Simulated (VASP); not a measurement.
**Nb3Sb: structure and properties in VASP**

Aim: relax Nb3Sb, then compute properties on the relaxed cell. The steps: first try, relaxing cell and atoms (PBEsol + D3(BJ)), second relaxation, density, ELF and potential (PBEsol + D3(BJ)), bands along the symmetry lines (PBEsol + D3(BJ)), density of states (PBEsol + D3(BJ)), bands along the symmetry lines (PBEsol + D3(BJ) + SOC), field gradients at the nuclei (PBEsol + D3(BJ)) and band structure (PBEsol + D3(BJ)), changed input. The start is a cell from a database of measured crystal structures.

Main program and level: VASP 6.6.1; PBEsol with D3(BJ); plane waves and PAW (Nb_sv, Sb), in the first sound run; inputs show where later runs differ.

### Step 1. Starting point

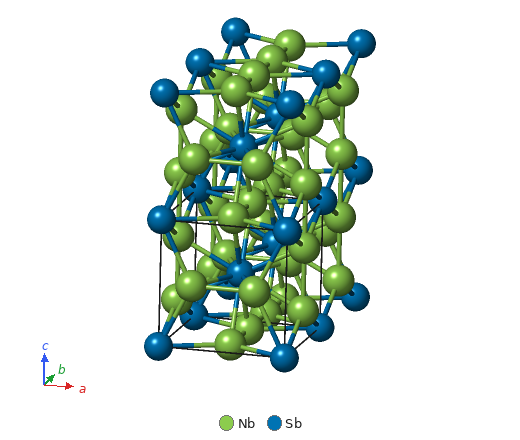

The starting structure, seen slightly off an axis (niobium green, antimony blue). 1×2×2 cells are drawn. Some periodic images of atoms are drawn too.

As a file:

```xyz
8
Lattice="5.2643 0.0000 0.0000 0.0000 5.2643 0.0000 0.0000 0.0000 5.2643" Properties=species:S:1:pos:R:3 pbc="T T T"
Nb    1.3161    0.0000    2.6322
Nb    2.6322    3.9482    0.0000
Nb    3.9482    0.0000    2.6322
Nb    2.6322    1.3161    0.0000
Nb    0.0000    2.6322    3.9482
Nb    0.0000    2.6322    1.3161
Sb    0.0000    0.0000    0.0000
Sb    2.6322    2.6322    2.6322
```

### Step 2. First try

This run is made with a changed input; what comes of it follows.

Contents of INCAR:

```
SYSTEM = Nb3Sb
PREC = Accurate
ENCUT = 400
EDIFF = 1E-06
NELM = 87
ISMEAR = 1
SIGMA = 0.2
LREAL = .FALSE.
ALGO = Normal
GGA = PS
IVDW = 12
NBANDS = 54
LASPH = .TRUE.
LORBIT = 11
LWAVE = .FALSE.
LCHARG = .FALSE.
KPAR = 4
IBRION = 2
NSW = 3
ISIF = 3
EDIFFG = -0.01
```

Contents of POSCAR:

```
Nb3Sb
1.0
    5.2643000000      0.0000000000      0.0000000000
    0.0000000000      5.2643000000      0.0000000000
    0.0000000000      0.0000000000      5.2643000000
Nb Sb
6 2
Direct
    0.2500000000      0.0000000000      0.5000000000
    0.5000000000      0.7500000000      0.0000000000
    0.7500000000      0.0000000000      0.5000000000
    0.5000000000      0.2500000000      0.0000000000
    0.0000000000      0.5000000000      0.7500000000
    0.0000000000      0.5000000000      0.2500000000
    0.0000000000      0.0000000000      0.0000000000
    0.5000000000      0.5000000000      0.5000000000
```

Contents of KPOINTS:

```
Automatic mesh
0
Gamma
4 4 4
0 0 0
```

Potentials, in the order of the species: Nb_sv and Sb (PBE family, release 64).

Command:

```console
$ mpirun -np 4 vasp_std
```

The program printed:

```text
[banner, memory and clock lines left out]
running    4 mpi-ranks, on    1 nodes
[...]
|                                                                             |
|               ----> ADVICE to this user running VASP <----                  |
|                                                                             |
|     You enforced a specific xc type in the INCAR file but a different       |
|     [... a line on the potential file left out ...]
|     I HOPE YOU KNOW WHAT YOU ARE DOING!                                     |
|                                                                             |

 LDA part: xc-table for (Slater+PW92), standard interpolation
 POSCAR, INCAR and KPOINTS ok, starting setup
[...]
entering main loop
       N       E                     dE             d eps       ncg     rms          rms(c)
DAV:   1     0.936757714484E+03    0.93676E+03   -0.40694E+04  1112   0.136E+03
DAV:   2     0.723205972574E+01   -0.92953E+03   -0.91020E+03  1314   0.558E+02
DAV:   3    -0.737218906052E+02   -0.80954E+02   -0.78719E+02  1768   0.117E+02
DAV:   4    -0.801455315621E+02   -0.64236E+01   -0.63762E+01  1872   0.317E+01
[...]
DAV:  11    -0.775033319566E+02    0.14196E-05   -0.45773E-04  1640   0.141E-01    0.268E-02
DAV:  12    -0.775033248081E+02    0.71485E-05   -0.36664E-05  1864   0.273E-02    0.510E-03
DAV:  13    -0.775033247158E+02    0.92276E-07   -0.17841E-06   992   0.570E-03
   1 F= -.83472384E+02 E0= -.83478881E+02  d E =-.834724E+02
[...]
N       E                     dE             d eps       ncg     rms          rms(c)
DAV:   1    -0.962891947492E+02   -0.18786E+02   -0.75320E+02  1190   0.210E+02    0.446E+01
DAV:   2    -0.788526480935E+02    0.17437E+02   -0.63204E+01  1364   0.585E+01    0.146E+01
DAV:   3    -0.746527535240E+02    0.41999E+01   -0.22376E+01  1632   0.265E+01    0.923E+00
DAV:   4    -0.750477494748E+02   -0.39500E+00   -0.34446E+00  1570   0.727E+00    0.277E+00
[...]
DAV:  10    -0.753438493947E+02    0.11463E-04   -0.38852E-05  1648   0.255E-02    0.153E-02
DAV:  11    -0.753438468544E+02    0.25403E-05   -0.73330E-06  1232   0.158E-02    0.200E-03
DAV:  12    -0.753438467240E+02    0.13043E-06   -0.54520E-07   768   0.508E-03
   2 F= -.82444254E+02 E0= -.82445404E+02  d E =0.102813E+01
 trial-energy change:    1.028130  1 .order    1.164992   -1.536677    3.866661
 step:   0.3173(harm=  0.2844)  dis= 0.00000  next Energy=   -83.720563 (dE=-0.248E+00)
[...]
N       E                     dE             d eps       ncg     rms          rms(c)
DAV:   1    -0.857179979674E+02   -0.10374E+02   -0.34195E+02  1168   0.145E+02    0.212E+01
DAV:   2    -0.796490718299E+02    0.60689E+01   -0.39166E+01  1512   0.391E+01    0.120E+01
DAV:   3    -0.770875555035E+02    0.25615E+01   -0.11995E+01  1706   0.191E+01    0.369E+00
DAV:   4    -0.772474536550E+02   -0.15990E+00   -0.17334E+00  1508   0.455E+00    0.136E+00
[...]
DAV:  11    -0.774318127256E+02   -0.16964E-05   -0.44295E-06  1064   0.935E-03    0.846E-03
DAV:  12    -0.774318142281E+02   -0.15025E-05   -0.59696E-07   738   0.594E-03    0.281E-03
DAV:  13    -0.774318144251E+02   -0.19700E-06   -0.34270E-07   692   0.443E-03
   3 F= -.83732709E+02 E0= -.83736085E+02  d E =-.260325E+00
[...]
opt :   0.3283  next Energy=   -83.733058 (dE=-0.261E+00)
```

Run time: 26 s. Hardware: 4 MPI ranks of Intel Xeon 6975P-C (Granite Rapids), shared host; peak memory 0.94 GiB.

The logs omit lines about the potential files and the build; timing stands in the text.

From OUTCAR (step 2):

```text
 Edisp (eV)   -7.10041

 k-point     1 :       0.0000    0.0000    0.0000
  band No.  band energies     occupation
    ...
     40      11.6452      2.00000
     41      11.6452      2.00000
     42      11.6452      2.00000
     43      12.3179      2.05599
     44      12.3179      2.05599
     45      13.8212     -0.00000
     46      14.9439     -0.00000
     47      14.9439     -0.00000
     48      14.9439     -0.00000
     49      16.0100     -0.00000
    ...

 Edisp (eV)   -6.30089

  Total      -0.38000    -0.38000    -0.38000    -0.00000     0.00000     0.00000
  in kB      -4.40203    -4.40203    -4.40203    -0.00000     0.00000     0.00000
  external pressure =       -4.40 kB  Pullay stress =        0.00 kB

 POSITION                                       TOTAL-FORCE (eV/Angst)
 -----------------------------------------------------------------------------------
      1.29287     -0.00000      2.58573        -0.000000     -0.000000      0.000000
      2.58573      3.87860     -0.00000        -0.000000     -0.000000     -0.000000
      3.87860      0.00000      2.58573         0.000000      0.000000      0.000000
      2.58573      1.29287     -0.00000         0.000000      0.000000      0.000000
      0.00000      2.58573      3.87860         0.000000     -0.000000      0.000000
      0.00000      2.58573      1.29287        -0.000000      0.000000     -0.000000
      0.00000      0.00000      0.00000         0.000000      0.000000     -0.000000
      2.58573      2.58573      2.58573         0.000000      0.000000     -0.000000
 -----------------------------------------------------------------------------------
    total drift:                                0.000000      0.000000     -0.000000

  FREE ENERGIE OF THE ION-ELECTRON SYSTEM (eV)
  ---------------------------------------------------
  free  energy   TOTEN  =       -83.7327091805 eV

  energy  without entropy=      -83.7428355353  energy(sigma->0) =      -83.73608463

[... 19 further parts left out ...]
[key lines of the parts left out:]
E-fermi :  12.5239
```

CONTCAR:

```
Nb3Sb
   1.00000000000000
     5.1714603223314892    0.0000000000000000   -0.0000000000000000
     0.0000000000000000    5.1714603223314892   -0.0000000000000000
    -0.0000000000000000   -0.0000000000000000    5.1714603223314892
  Nb              Sb
     6     2
Direct
     0.2500000000000000    0.0000000000000000    0.5000000000000000
     0.5000000000000000    0.7500000000000000    0.0000000000000000
     0.7500000000000000    0.0000000000000000    0.5000000000000000
     0.5000000000000000    0.2500000000000000    0.0000000000000000
     0.0000000000000000    0.5000000000000000    0.7500000000000000
     0.0000000000000000    0.5000000000000000    0.2500000000000000
     0.0000000000000000    0.0000000000000000    0.0000000000000000
     0.5000000000000000    0.5000000000000000    0.5000000000000000
```

The relaxation used up its NSW steps before forces and stress met EDIFFG.

The fault in the input: too few ionic steps (NSW = "3"). Raise NSW.

### Step 3. Relaxing cell and atoms (PBEsol + D3(BJ))

Properties are meant for the cell that this level of theory prefers, so cell and atoms are relaxed first (ISIF = 3) until forces and stress are small; EDIFFG sets the threshold.

Edit INCAR of step 2 so:

```diff
@@ -4,3 +4,3 @@
 EDIFF = 1E-06
-NELM = 87
+NELM = 100
 ISMEAR = 1
@@ -18,3 +18,3 @@
 IBRION = 2
-NSW = 3
+NSW = 60
 ISIF = 3
```

POSCAR is that of step 2.

KPOINTS is that of step 2.

Command:

```console
$ mpirun -np 4 vasp_std
```

The program printed:

```text
[banner, memory and clock lines left out]
running    4 mpi-ranks, on    1 nodes
 distrk:  each k-point on    1 cores,    4 groups
 distr:  one band on    1 cores,    1 groups

 POSCAR found type information on POSCAR NbSb
 POSCAR found :  2 types and       8 ions
 [... a notice as in an earlier step ...]

 LDA part: xc-table for (Slater+PW92), standard interpolation
 POSCAR, INCAR and KPOINTS ok, starting setup
 FFT: planning ... GRIDC
 FFT: planning ... GRID_SOFT
 FFT: planning ... GRID
 WAVECAR not read
 entering main loop
       N       E                     dE             d eps       ncg     rms          rms(c)
[... 13 cycles as in an earlier step ...]
   1 F= -.83472384E+02 E0= -.83478881E+02  d E =-.834724E+02
 curvature:   0.00 expect dE= 0.000E+00 dE for cont linesearch  0.000E+00
 trial: gam= 0.00000 g(F)=  0.282E-52 g(S)=  0.154E+01 ort = 0.000E+00 (trialstep = 0.100E+01)
 search vector abs. value=  0.154E+01
 bond charge predicted
       N       E                     dE             d eps       ncg     rms          rms(c)
[... 12 cycles as in an earlier step ...]
   2 F= -.82444254E+02 E0= -.82445404E+02  d E =0.102813E+01
[...]
3 F= -.83732709E+02 E0= -.83736085E+02  d E =-.260325E+00
 curvature:  -0.14 expect dE=-0.371E-03 dE for cont linesearch -0.371E-03
 ZBRENT: interpolating
 opt :   0.3283  next Energy=   -83.733058 (dE=-0.261E+00)
 bond charge predicted
       N       E                     dE             d eps       ncg     rms          rms(c)
DAV:   1    -0.774225481103E+02    0.92661E-02   -0.87750E-02  1190   0.228E+00    0.385E-01
DAV:   2    -0.774207963790E+02    0.17517E-02   -0.89684E-03  1504   0.622E-01    0.174E-01
DAV:   3    -0.774201850741E+02    0.61130E-03   -0.30272E-03  1680   0.305E-01    0.796E-02
DAV:   4    -0.774202348480E+02   -0.49774E-04   -0.45865E-04  1536   0.843E-02    0.261E-02
DAV:   5    -0.774202627693E+02   -0.27921E-04   -0.14245E-04  1806   0.534E-02    0.293E-02
DAV:   6    -0.774202872483E+02   -0.24479E-04   -0.39948E-05  1720   0.224E-02    0.867E-03
DAV:   7    -0.774202904149E+02   -0.31666E-05   -0.35052E-06   956   0.935E-03    0.291E-03
DAV:   8    -0.774202902741E+02    0.14071E-06   -0.77815E-07   654   0.622E-03
   4 F= -.83733125E+02 E0= -.83736400E+02  d E =-.260741E+00
 curvature:  -0.13 expect dE=-0.605E-05 dE for cont linesearch -0.605E-05
 trial: gam=-0.00540 g(F)=  0.826E-49 g(S)=  0.453E-04 ort = 0.835E-02 (trialstep = 0.866E+00)
 search vector abs. value=  0.144E-08
 reached required accuracy - stopping structural energy minimisation
```

The job ended after 31 s (4 MPI ranks; peak memory 0.96 GiB; 2 min of CPU time).

OUTCAR, selected parts (step 3):

```text
 Found     10 irreducible k-points:

   NELECT =      88.0000    total number of electrons

 Edisp (eV)   -6.30089

 E-fermi :  12.5518

 k-point     1 :       0.0000    0.0000    0.0000
  band No.  band energies     occupation
    ...
     40      11.6709      2.00000
     41      11.6709      2.00000
     42      11.6709      2.00000
     43      12.3452      2.05647
     44      12.3452      2.05647
     45      13.8605     -0.00000
     46      14.9763     -0.00000
     47      14.9763     -0.00000
     48      14.9763     -0.00000
     49      16.0485     -0.00000
    ...

 k-point     2 :       0.2500    0.0000    0.0000
  band No.  band energies     occupation
    ...
     40      11.6131      2.00000
     41      11.6131      2.00000
     42      11.6187      2.00000
     43      12.3739      2.01899
     44      12.3851      1.99632
     45      13.9748     -0.00000
     46      14.7157     -0.00000
     47      14.7157     -0.00000
     48      14.8394     -0.00000
     49      15.6343     -0.00000
    ...

 Edisp (eV)   -6.31283

  Total      -0.05005    -0.05005    -0.05005     0.00000     0.00000     0.00000
  in kB      -0.58088    -0.58088    -0.58088     0.00000     0.00000     0.00000
  external pressure =       -0.58 kB  Pullay stress =        0.00 kB

  energy-cutoff  :      400.00
  volume of cell :      138.05
      direct lattice vectors                 reciprocal lattice vectors
     5.168240205  0.000000000 -0.000000000     0.193489459 -0.000000000  0.000000000
     0.000000000  5.168240205 -0.000000000    -0.000000000  0.193489459  0.000000000
    -0.000000000 -0.000000000  5.168240205     0.000000000  0.000000000  0.193489459

 POSITION                                       TOTAL-FORCE (eV/Angst)
 -----------------------------------------------------------------------------------
      1.29206     -0.00000      2.58412        -0.000000     -0.000000     -0.000000
      2.58412      3.87618     -0.00000        -0.000000     -0.000000      0.000000
      3.87618      5.16824      2.58412         0.000000      0.000000      0.000000
      2.58412      1.29206     -0.00000         0.000000      0.000000     -0.000000
      0.00000      2.58412      3.87618        -0.000000     -0.000000     -0.000000
      5.16824      2.58412      1.29206         0.000000     -0.000000      0.000000
      5.16824      5.16824      5.16824        -0.000000      0.000000     -0.000000
      2.58412      2.58412      2.58412        -0.000000      0.000000     -0.000000
 -----------------------------------------------------------------------------------
    total drift:                                0.000000      0.000000      0.000000

  FREE ENERGIE OF THE ION-ELECTRON SYSTEM (eV)
  ---------------------------------------------------
  free  energy   TOTEN  =       -83.7331249071 eV

  energy  without entropy=      -83.7429496809  energy(sigma->0) =      -83.73639983

 reached required accuracy - stopping structural energy minimisation

 total charge
# of ion       s       p       d       tot
------------------------------------------
    1        2.184   6.010   2.630  10.824
    2        2.184   6.010   2.630  10.824
    3        2.184   6.010   2.630  10.824
    4        2.184   6.010   2.630  10.824
    5        2.184   6.010   2.630  10.824
    6        2.184   6.010   2.630  10.824
    7        1.061   1.422   0.118   2.601
    8        1.061   1.422   0.118   2.601
--------------------------------------------------
tot         15.226  38.905  16.017  70.147

[... 8 parts as in an earlier step ...]

[... 5 further parts left out ...]
```

CONTCAR:

```
Nb3Sb
   1.00000000000000
     5.1682402052027818    0.0000000000000000   -0.0000000000000000
     0.0000000000000000    5.1682402052027818   -0.0000000000000000
    -0.0000000000000000   -0.0000000000000000    5.1682402052027818
  Nb              Sb
     6     2
Direct
     0.2500000000000000    0.0000000000000000    0.5000000000000000
     0.5000000000000000    0.7500000000000000    0.0000000000000000
     0.7500000000000000    1.0000000000000000    0.5000000000000000
     0.5000000000000000    0.2500000000000000    0.0000000000000000
     0.0000000000000000    0.5000000000000000    0.7500000000000000
     1.0000000000000000    0.5000000000000000    0.2500000000000000
     1.0000000000000000    1.0000000000000000    1.0000000000000000
     0.5000000000000000    0.5000000000000000    0.5000000000000000
```

The k-mesh is coarse for a metal. The PAW data sets were made with PBE, which is usual practice but a small mismatch for other functionals. The run keeps the 48 symmetry operations of its start, so it cannot find a distortion of lower symmetry.

Step by step:

```csv
step,energy less that of the first step (eV),largest force (eV/Å),pressure (GPa),volume (Å³)
1,0.0000,0.0000,-10.12,145.89
2,1.0281,0.0000,30.23,122.89
3,-0.2603,0.0000,-0.44,138.31
4,-0.2607,0.0000,-0.06,138.05
```

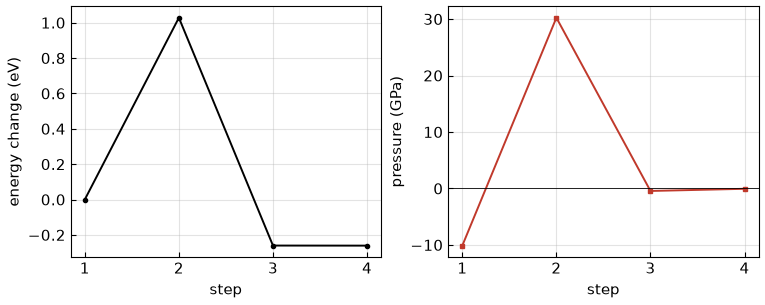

Energy and pressure along the relaxation.

```csv
"conventional cell, symmetrised",before,after,change
a (Å),5.264,5.168,-1.8 %
b (Å),5.264,5.168,-1.8 %
c (Å),5.264,5.168,-1.8 %
volume (Å³/atom),18.24,17.26,-5.4 %
```

The relaxed structure:

```
Nb Sb
1.0
     5.16824    0.00000    0.00000
     0.00000    5.16824    0.00000
     0.00000    0.00000    5.16824
Nb Sb
6 2
Direct
  0.25000 0.00000 0.50000
  0.50000 0.75000 0.00000
  0.75000 0.00000 0.50000
  0.50000 0.25000 0.00000
  0.00000 0.50000 0.75000
  0.00000 0.50000 0.25000
  0.00000 0.00000 0.00000
  0.50000 0.50000 0.50000
```

This step gave:

| Property | Result |
| --- | --- |
| electrons | 88 |
| bands | 54 |
| irreducible k-points | 10 |
| symmetry operations | 48 |
| free energy (TOTEN) | -83.7331 eV |
| energy at zero smearing | -83.7364 eV |
| Fermi energy | 12.55 eV |
| pressure | -0.05809 GPa |
| metallic | yes |
| SCF cycles over all ionic steps | 46 |

It ends with forces that vanish by symmetry and a pressure of -0.06 GPa. The volume lies -5.4 % from that of the database's start, which holds the thermal and zero-point expansion of its experiment.

(Part 1 of 5 ends here.)

[Lines on the potential files, build, host, timing and source positions are cut from VASP's logs without a mark.]

[Logs are printed without paths, hosts, clocks, repeated set-up lines and the standing remarks that a program may print on its own settings, such as how far it seeks lower states.]

[Hosts, paths, dates, database ids (printed as entryN), source tags and the programs' standing remarks are cut or masked in the printed files.]

[A measured line is paired with the nearest computed mode of its activity, which favours agreement.]

[In band tables of VASP the shares of atoms and orbitals are scaled to a sum of 1 inside the atoms' spheres.]
